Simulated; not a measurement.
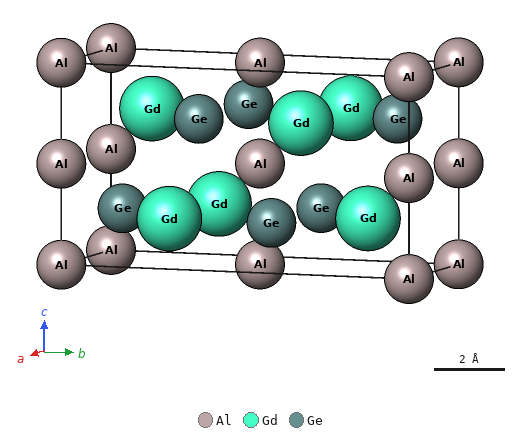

Fig. 1: The structure (spheres-only view of the cell 2 times as large as that of the calculation, set on its symmetry axes, seen slightly off an axis). An atom can appear more than once, as a periodic image.

# Single-point calculation, with input and output: GdAlGe

The run: single-point calculation of GdAlGe (Cmcm, 6 atoms in the cell). Method and program: DFT PBE, scalar-relativistic, plane waves, PAW, spin-polarised.

The structure derives from a Materials Project entry. Figures and captions count atoms from 1; the log counts them from 0 in places.

## Input file
```yaml
crystal:
  lattice:
    - [2.03144212, -5.30454425, 0.0]
    - [2.03144212, 5.30454425, 0.0]
    - [0.0, 0.0, 5.80891258]
  atoms:
    - { symbol: Al, position: [0.0, 0.0, 0.5] }
    - { symbol: Al, position: [0.0, 0.0, 0.0] }
    - { symbol: Gd, position: [0.68931233, 0.31068767, 0.25], spin: 7.0 }
    - { symbol: Gd, position: [0.31068767, 0.68931233, 0.75], spin: 7.0 }
    - { symbol: Ge, position: [0.39558462, 0.60441538, 0.25] }
    - { symbol: Ge, position: [0.60441538, 0.39558462, 0.75] }
basis:
  ecutwfc: 420
kpoints:
  mp_grid: { grid: [6, 6, 4] }
hamiltonian:
  xc: pbe
scf:
  occupations: { method: gaussian, width: 0.1 }
  lower_state_search: "off"
output:
  forces: true
  stress: true
  eigenvalues: true
  populations: true
  hubbard: { sites: [{ species: Gd, l: f }] }
magnetization:
  spin_polarized: true
```

Launched with:
```bash
dft run input.yaml --threads 8 --pin off --max-ram 14336MiB --backend cpu --events-out ev --progress --plain --runs-dir out
```

## What the program printed
```
Gd: projections on atomic orbitals take those of the free atom [Kr 4d10] 4f7 5s2 5p6 5d1 6s2, of charge +0.00 (hamiltonian.pseudopotentials.projection_atoms); the dataset's partial waves leave at most 2.5e-4 of an orbital's norm unspanned inside its sphere
Engine: dft, x86_64-unknown-linux-gnu
Pseudopotentials: kind: paw
Pseudopotential: Al, paw, valence charge 3, recommended cutoff 420 eV (normal), Al.paw
Pseudopotential: Gd, paw, valence charge 18, recommended cutoff 420 eV (normal), Gd.paw
Pseudopotential: Ge, paw, valence charge 14, recommended cutoff 420 eV (normal), Ge.paw
Functional definition: PBE
  parameter kappa = 0.804
  parameter beta = 0.06672455060314922
  exchange = pbe_x(kappa = kappa, mu = beta*pi^2/3)
  correlation = pbe_c(beta = beta)
Crystal: 6 atoms, lattice volume = 125.192 Å³
Basis set: ecut = 420 eV, 2477 PW (Γ), exchange–correlation on 80×80×80 points (8 copies of the dense FFT grid, shifted against one another)
Bands: 51, of which v1, the nominal top of the filled ones, is band 35 counted from 1 (34 counted from 0)
Symmetry: 8 space group operations
Space group: Cmcm (ITA 63), of the structure as read, at distance tolerance 5.0e-5 Å
Magnetic group: BNS 63.457 (UNI 555), of the structure as read, at distance tolerance 5.0e-5 Å
k-points: 39 of 144
Non-local potential: Al, projectors of the file, l = 0: 2, l = 1: 2, l = 2: 1
Non-local potential: Gd, projectors of the file, l = 0: 3, l = 1: 2, l = 2: 2, l = 3: 3
Non-local potential: Ge, projectors of the file, l = 0: 2, l = 1: 2, l = 2: 3, l = 3: 1
PAW form: soft (Blöchl's): semilocal exchange-correlation on the pseudo side does not see the compensation charge
PAW one-centre angular grid: Al, 110 points (default); XC on 64 Gauss nodes
PAW one-centre angular grid: Gd, 590 points (default); XC on 64 Gauss nodes
PAW one-centre angular grid: Ge, 590 points (default); XC on 64 Gauss nodes
Initial density: superposition of atomic densities (chi_scale 0.1, normalization cell, long waves kept (reshape's long-wave potential 0.00 eV rms))
Starting moments: Σ|m| = 14 μB on 2 of 6 sites
Initial wavefunctions: pseudopotential atomic-orbital guess
Functional: x = pbe(κ = 0.804, μ = 0.2195149727645171), c = pbe(β = 0.06672455060314922)
SCF iter   1: F=—  HF=-28329.643502 eV  |F-HF|=—  |Δ(HF+E_count)|=         —  Δρ=1.79e-1 (↑1.79e-1 ↓9.92e-2)  dr2=2.61e1  dr2_m=2.03e1  M=12.803 μB ∫|m|=12.882 μB  β_m=0.18  ethr=3.10e-3  ⟨swp⟩=6.6  Hψ=15183  notcnv=0
Mixer restart at iter 1: flushing history
preconditioner: auto → Kerker (q_TF=auto, 2.476 Å⁻¹)  [metal: Δε(μ)=0.008 eV  Ē_g=13.505 eV  σ=0.100 eV  W_gap=0.04  n_scr=32 (ndim 8)  ℏωp=27.0 eV  f_vac=0.000  D(μ)=27.77/eV (n_scr^D=516)]
spin=Collinear: Kerker preconditioning applied to the charge; magnetization (m = ρ↑ − ρ↓) channel mixes plain (no charge-response kernel on spin).
SCF iter   2: F=—  HF=-28330.577119 eV  |F-HF|=—  |Δ(HF+E_count)|=   9.34e-1  Δρ=1.93e-1 (↑1.36e-1 ↓1.93e-1)  dr2=4.20e0  dr2_m=3.07e1  M=14.501 μB ∫|m|=14.929 μB  β_m=0.39  ethr=3.10e-3  ⟨swp⟩=3.7  Hψ=8529  notcnv=0  defer=298
Mixer restart at iter 2: flushing history
SCF iter   3: F=—  HF=-28329.167739 eV  |F-HF|=—  |Δ(HF+E_count)|=    1.41e0  Δρ=1.23e-1 (↑8.64e-2 ↓1.23e-1)  dr2=2.50e0  dr2_m=1.23e1  M=14.225 μB ∫|m|=14.669 μB  β_m=0.84  ethr=3.10e-3  ⟨swp⟩=2.5  Hψ=8344  notcnv=0  defer=322
Mixer restart at iter 3: flushing history
SCF iter   4: F=—  HF=-28326.959275 eV  |F-HF|=—  |Δ(HF+E_count)|=    2.21e0  Δρ=2.34e-2 (↑1.80e-2 ↓2.34e-2)  dr2=1.53e0  dr2_m=3.26e-1  M=13.802 μB ∫|m|=14.159 μB  β_m=0.30  ethr=3.10e-3  ⟨swp⟩=2.5  Hψ=7579  notcnv=0  defer=326
SCF iter   5: F=—  HF=-28330.264188 eV  |F-HF|=—  |Δ(HF+E_count)|=    3.30e0  Δρ=2.86e-2 (↑1.22e-2 ↓2.86e-2)  dr2=7.93e-1  dr2_m=3.77e-1  M=13.993 μB ∫|m|=14.394 μB  β_m=1.00  ethr=2.19e-3  ⟨swp⟩=2.1  Hψ=6099  notcnv=0  defer=312
SCF iter   6: F=—  HF=-28331.208012 eV  |F-HF|=—  |Δ(HF+E_count)|=   9.44e-1  Δρ=7.35e-3 (↑2.75e-3 ↓7.35e-3)  dr2=1.29e-1  dr2_m=1.04e-2  M=13.989 μB ∫|m|=14.335 μB  β_m=1.00  ethr=1.13e-3  ⟨swp⟩=3.1  Hψ=6970  notcnv=0  defer=339
SCF iter   7: F=—  HF=-28332.216624 eV  |F-HF|=—  |Δ(HF+E_count)|=    1.01e0  Δρ=3.82e-3 (↑2.71e-3 ↓3.82e-3)  dr2=9.10e-2  dr2_m=4.93e-4  M=14.011 μB ∫|m|=14.334 μB  β_m=0.30  ethr=1.84e-4  ⟨swp⟩=2.0  Hψ=6502  notcnv=0  defer=356
Mixer restart at iter 7: flushing history
spin-set hold released at iteration 7 (site moments contracting): the magnetisation degrees of freedom join the quasi-Newton model from the next iteration; the mixer history was flushed
SCF iter   8: F=—  HF=-28332.785551 eV  |F-HF|=—  |Δ(HF+E_count)|=   5.69e-1  Δρ=1.55e-3 (↑1.55e-3 ↓1.54e-3)  dr2=2.53e-2  dr2_m=1.00e-4  M=13.989 μB ∫|m|=14.305 μB  β_m=0.65  ethr=1.30e-4  ⟨swp⟩=2.0  Hψ=4943  notcnv=0  defer=356
SCF iter   9: F=—  HF=-28333.406513 eV  |F-HF|=—  |Δ(HF+E_count)|=   6.21e-1  Δρ=6.07e-3 (↑4.17e-3 ↓6.07e-3)  dr2=1.29e-1  dr2_m=1.89e-3  M=14.067 μB ∫|m|=14.372 μB  β_m=0.49  ethr=3.62e-5  ⟨swp⟩=2.7  Hψ=8334  notcnv=0  defer=360
SCF iter  10: F=—  HF=-28333.352987 eV  |F-HF|=—  |Δ(HF+E_count)|=   5.35e-2  Δρ=9.48e-4 (↑6.05e-4 ↓9.48e-4)  dr2=3.60e-3  dr2_m=1.40e-4  M=14.017 μB ∫|m|=14.323 μB  β_m=0.74  ethr=3.62e-5  ⟨swp⟩=2.6  Hψ=7783  notcnv=0  defer=370
SCF iter  11: F=—  HF=-28333.352239 eV  |F-HF|=—  |Δ(HF+E_count)|=   7.48e-4  Δρ=3.18e-4 (↑2.12e-4 ↓3.18e-4)  dr2=1.87e-4  dr2_m=4.72e-5  M=14.008 μB ∫|m|=14.314 μB  β_m=0.84  ethr=5.14e-6  ⟨swp⟩=1.9  Hψ=5600  notcnv=0  defer=370
SCF iter  12: F=—  HF=-28333.352314 eV  |F-HF|=—  |Δ(HF+E_count)|=   7.53e-5  Δρ=2.04e-4 (↑6.62e-5 ↓2.04e-4)  dr2=6.17e-5  dr2_m=1.08e-5  M=14.005 μB ∫|m|=14.312 μB  β_m=0.92  ethr=2.66e-7  ⟨swp⟩=2.1  Hψ=6296  notcnv=0  defer=370
SCF iter  13: F=—  HF=-28333.352336 eV  |F-HF|=—  |Δ(HF+E_count)|=   2.16e-5  Δρ=2.47e-5 (↑2.33e-5 ↓2.47e-5)  dr2=3.85e-6  dr2_m=5.30e-9  M=14.005 μB ∫|m|=14.311 μB  β_m=0.96  ethr=8.82e-8  ⟨swp⟩=2.0  Hψ=6267  notcnv=0  defer=370
SCF iter  14: F=—  HF=-28333.352335 eV  |F-HF|=—  |Δ(HF+E_count)|=   4.23e-7  Δρ=2.76e-5 (↑7.43e-6 ↓2.76e-5)  dr2=1.18e-6  dr2_m=1.73e-7  M=14.005 μB ∫|m|=14.312 μB  β_m=0.98  ethr=5.50e-9  ⟨swp⟩=2.0  Hψ=6338  notcnv=0  defer=370
SCF iter  15: F=—  HF=-28333.352335 eV  |F-HF|=—  |Δ(HF+E_count)|=   2.09e-7  Δρ=9.86e-6 (↑4.37e-6 ↓9.86e-6)  dr2=2.36e-7  dr2_m=1.53e-8  M=14.005 μB ∫|m|=14.312 μB  β_m=0.86  ethr=1.69e-9  ⟨swp⟩=2.5  Hψ=6713  notcnv=0  defer=370
SCF iter  16: F=-28333.352335 eV  HF=-28333.352335 eV  |F-HF|=1.81e-8  |Δ(HF+E_count)|=   1.35e-7  Δρ=4.82e-6 (↑9.67e-7 ↓4.82e-6)  dr2=3.48e-8  dr2_m=5.96e-9  M=14.005 μB ∫|m|=14.311 μB  ethr=1.43e-10  ⟨swp⟩=12.3  Hψ=18256  notcnv=0
SCF 1 converged in 16 iterations: F = -28333.352335 eV  dr2 = 3.48e-8
  greatest PAW one-centre occupation: 0.999 electrons in one spin orbital (limit 2), on the Gd atom at site 3 (counted from 0), in its partial waves of l = 0
```

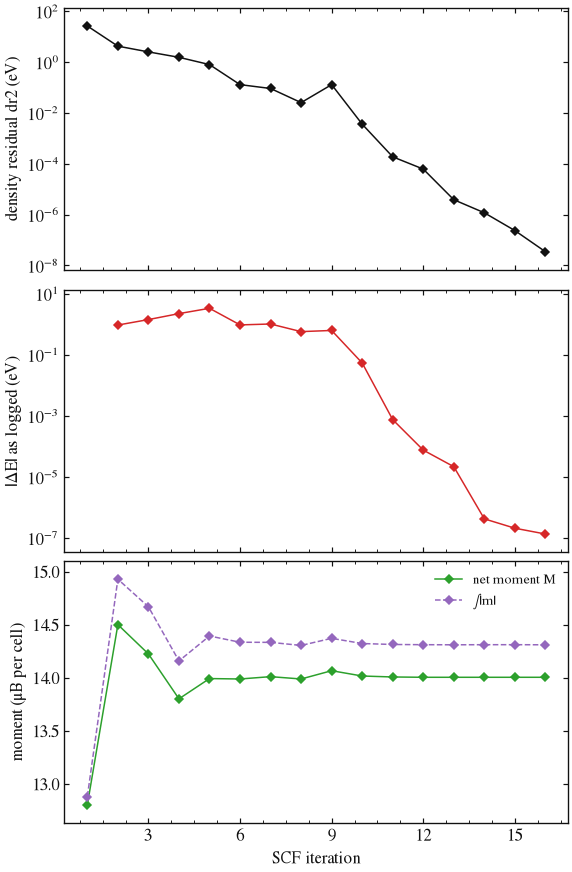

Fig. 2: Convergence of the self-consistent field: density residual dr2, size of the energy change and magnetic moment against the SCF iteration. The residual comes down, with one marked jump up, by a factor of about 5, at step 9. The net moment goes from 12.8 to 14.0 μB per cell.

```
SCF converged after 16 iterations
Magnetization: 14.0053 μB (42.0027 up, 27.9973 down)
Absolute magnetization: 14.3099 μB (∫|ρ↑−ρ↓|, with the PAW one-centre terms)
Spin contamination: 0.0816 ħ² per cell (⟨S²⟩ above its minimum at these occupations)
Per-site moments (μB) at R_I (Å): [(-0.02744265387324106, 1.1268755740156238), (-0.027442653873240658, 1.1268755740156238), (6.954828310098122, 1.2316894178671776), (6.954828310098122, 1.2316894178671776), (-0.027379044848290304, 1.1268755740156238), (-0.027379044848289565, 1.1268755740156238)]
Free energy (F): -28333.352335 eV
Harris-Foulkes:  -28333.352335 eV  (|F-HF|=1.81e-8)
Internal energy: -28333.339019 eV  (E = F + TS)
E sigma→0 (E₀):  -28333.345677 eV
Entropy (-TS):   -0.013316 eV (-2.219 meV/atom)
Fermi energy:    11.852393 eV
--- Per-component energies (eV) ---
  E_band       = -217.838492
  E_kinetic    = 1077.995581
  E_local      = -9160.358815  (includes V_loc(G=0)·N_el)
  E_nonlocal   = 1434.206801
  E_hartree    = 3983.407922
  E_xc         = -700.162116
  E_vxc        = -697.175124  (∫ρ·V_xc dr)
  E_paw        = -17872.289133  (= ΣΔE_a)
  E_vpaw       = -839.312125  (= ΣTr[D̂ρ^β])
  E_aug_tail   = 0.000601  (compensation charges beyond the density's cutoff)
  E_ewald      = -7096.139860
  E_smearing   = -0.013316  (= −TS)
  E_closure    = -0.000000  (closes the sum)
  Σ components = -28333.352335   (vs F -28333.352335, Δ=0.00e0)
--- Forces (eV/Å), atoms counted from 1 ---
  atom   1  Al     0.00000000     0.00000000     0.00000000
  atom   2  Al     0.00000000     0.00000000    -0.00000000
  atom   3  Gd     0.00000000     0.01479019    -0.00000000
  atom   4  Gd     0.00000000    -0.01479019     0.00000000
  atom   5  Ge     0.00000000     0.03303713     0.00000000
  atom   6  Ge     0.00000000    -0.03303713    -0.00000000
  max |Σ_I F_I| component: 2.37e-30 eV/Å
--- Stress (GPa, compression-positive) ---
        0.979349       0.000000       0.000000
        0.000000      -0.361035      -0.000000
        0.000000      -0.000000       0.367594
  P = ⅓ Tr σ = 0.3286 GPa (3.286 kbar)
--- Band table (eV; the first three rows and the last of 78) ---
  k-point 0 ↑: bands = ["-33.0002", "-32.9760", "-12.2090", "-12.1977", "-12.1924", "-12.1908", "-12.1906", "-12.1877", "-12.1603", "-12.1568", "-12.1500", "-12.1444", "-10.6032", "-10.4995", "-10.4896", "-10.3878", "-10.3187", "-10.2818", "1.1324", "3.2047", "6.9304", "7.3814", "7.4511", "7.4679", "7.4701", "7.4776", "7.4846", "7.4895", "7.4979", "7.4983", "7.5024", "7.5123", "7.5213", "7.5341", "7.6031", "8.4388", "9.3155", "9.6020", "10.0482", "10.1823", "10.1888", "11.2224", "12.5927", "12.8871", "14.1347", "14.2667", "14.5861", "14.8673", "15.5540", "15.7961", "16.0702"]
  k-point 1 ↑: bands = ["-32.9966", "-32.9795", "-12.2097", "-12.2016", "-12.1942", "-12.1926", "-12.1884", "-12.1868", "-12.1589", "-12.1546", "-12.1529", "-12.1440", "-10.5894", "-10.5199", "-10.4642", "-10.3720", "-10.3404", "-10.2970", "1.3982", "2.8540", "6.9932", "7.3517", "7.4569", "7.4585", "7.4720", "7.4785", "7.4814", "7.4919", "7.5057", "7.5068", "7.5110", "7.5152", "7.5207", "7.5411", "7.7143", "8.7197", "9.0553", "9.4299", "9.7718", "10.3679", "10.6401", "11.1014", "12.5194", "13.2562", "13.3058", "13.9786", "14.2926", "15.0691", "15.5221", "15.7279", "16.3683"]
  k-point 2 ↑: bands = ["-32.9881", "-32.9881", "-12.2080", "-12.2080", "-12.1945", "-12.1945", "-12.1867", "-12.1867", "-12.1564", "-12.1564", "-12.1483", "-12.1483", "-10.5584", "-10.5584", "-10.3998", "-10.3998", "-10.3343", "-10.3343", "2.0834", "2.0834", "7.2398", "7.2398", "7.4521", "7.4521", "7.4688", "7.4688", "7.5028", "7.5028", "7.5092", "7.5092", "7.5116", "7.5116", "7.5353", "7.5353", "8.1259", "8.1259", "9.4296", "9.4296", "9.8628", "9.8628", "10.9432", "10.9432", "13.0172", "13.0172", "13.3508", "13.3508", "14.3883", "14.3883", "15.9712", "15.9712", "16.4370"]
  k-point 38 ↓: bands = ["-29.9230", "-29.9230", "-12.2072", "-12.2072", "-12.1952", "-12.1952", "-12.1913", "-12.1913", "-12.1637", "-12.1637", "-12.1556", "-12.1556", "-8.4240", "-8.4240", "-8.1530", "-8.1530", "-8.1002", "-8.1002", "2.6275", "2.6275", "6.5234", "6.5234", "10.1710", "10.1710", "10.4764", "10.4764", "11.5572", "11.5572", "12.2149", "12.2149", "12.6185", "12.6185", "12.6288", "12.6288", "12.6963", "12.6963", "12.7273", "12.7273", "12.8193", "12.8193", "12.8967", "12.8967", "13.5565", "13.5565", "13.7789", "13.7789", "14.1992", "14.1992", "15.3936", "15.3936", "16.0080"]
--- Löwdin populations: 6 sites ---
  site symbol       q [e]    m [muB]
     0     Al      2.9415    -0.0515
     1     Al      2.9415    -0.0515
     2     Gd     17.7182     7.1029
     3     Gd     17.7182     7.1029
     4     Ge     14.2676    -0.0461
     5     Ge     14.2676    -0.0461
  spilling = 0.002075 (of n_electrons = 70.000000)
--- Occupation matrices: 2 shells (Löwdin-built; ε = 2.00e-2, provisional) ---
  Gd2 f_4F: site group C2v (mm2)
  Gd2 f_4F up     Tr n = 6.9916  λ = 0.999 0.999 0.999 0.999 0.999 0.999 0.999  [7× z3 0.14 A1(0.29)]
  Gd2 f_4F dn     Tr n = 0.1311  λ = 0.009 0.013 0.015 0.019 0.019 0.025 0.031  [7× z3 0.14 A1(0.29)]
  Gd3 f_4F: site group C2v (mm2)
  Gd3 f_4F up     Tr n = 6.9916  λ = 0.999 0.999 0.999 0.999 0.999 0.999 0.999  [7× z3 0.14 A1(0.29)]
  Gd3 f_4F dn     Tr n = 0.1311  λ = 0.009 0.013 0.015 0.019 0.019 0.025 0.031  [7× z3 0.14 A1(0.29)]
  Tr n, λ and their labels are of the run-group-symmetrised matrices; stabiliser: 8 of 16 elements of G0×{1,Θ} (closed), max defect 3.6e-15 at τ = 4.2e-3
```

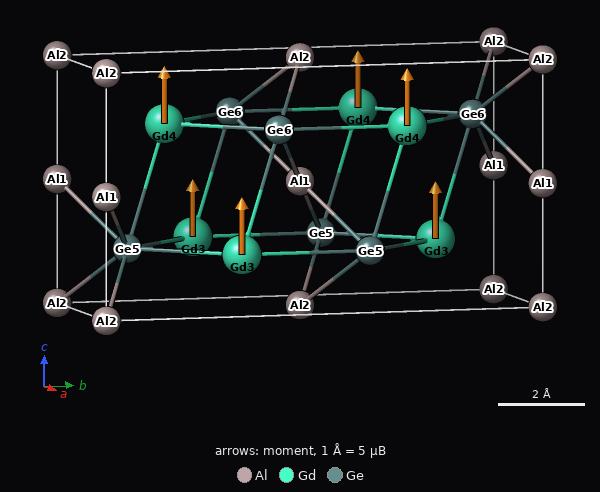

Fig. 3: Magnetic moments of the sites as orange arrows (ball-and-stick view of the cell 2 times as large as that of the calculation, set on its symmetry axes, seen slightly off an axis; atoms are numbered from 1 in the order of the input); small moments hardly show. The run is collinear, so the axis drawn is arbitrary. Site moments: Gd3, Gd4 (6.95 μB). They are counted near the atoms and needn't add up to the moment of the cell.

## Key numbers

| quantity | value |
| --- | --- |
| outcome | converged |
| space group (tolerance 0.01 Å) | Cmcm (63) |
| electrons treated | 70 |
| free energy | −28333.3523 eV |
| Fermi energy | 11.852 eV |
| gap on the k-point mesh | none (metallic) |
| net moment of the cell | 14.01 μB |
| integrated absolute moment | 14.31 μB |
| pressure | 0.33 GPa |
| largest force (length of the vector) | 0.033 eV/Å |
| hardware | 8 threads of AMD EPYC (Zen 5), 32 GiB of memory available, shared host |
| wall time | 2.6 s (CPU time 19 s) |
| peak memory | 0.91 GiB |

## Remarks

The electronic state found may not be the lowest one.
